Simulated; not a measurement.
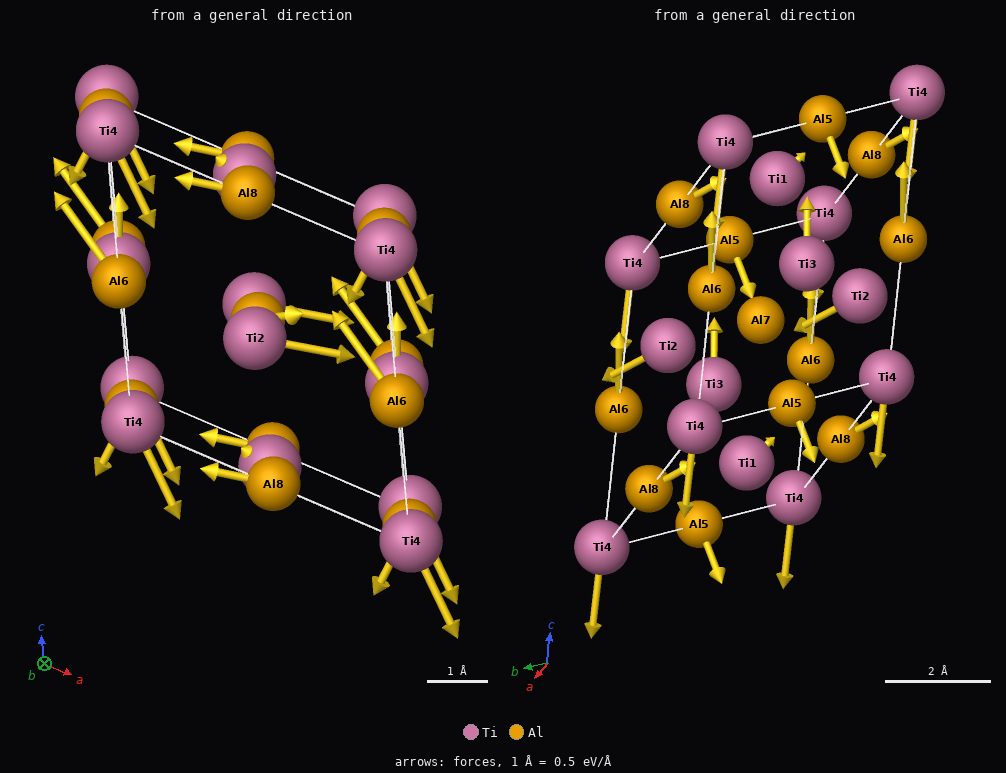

An orthographic spheres-only view of the structure, from two general directions. The outline marks the cell (the run's own, in a reduced setting). The arrows are the computed forces on the atoms.

System: TiAl. Method used: DFT PBEsol, scalar-relativistic, plane waves, PAW. It ran with plane-wave cutoff 420 eV, k-points about 0.11 Å⁻¹ apart, Gaussian smearing of 0.15 eV, no spin polarisation.

Q: Has this structure been optimised to equilibrium?

A: No. The atoms still feel forces of up to about 0.73 eV/Å, far above a usual threshold of 0.01 to 0.03 eV/Å.

Its origin is a structure listed in the Materials Project. The cell was then strained or its atoms displaced on purpose. An electronic-structure calculation with the program was run on it.

Timing: the PBEsol single point behind this (8 atoms in its input) took 82 s of wall time on 2 threads of AMD EPYC 9R45 (Zen 5), with a peak memory of 4 GiB. The host was shared with other jobs. The program was a development build.
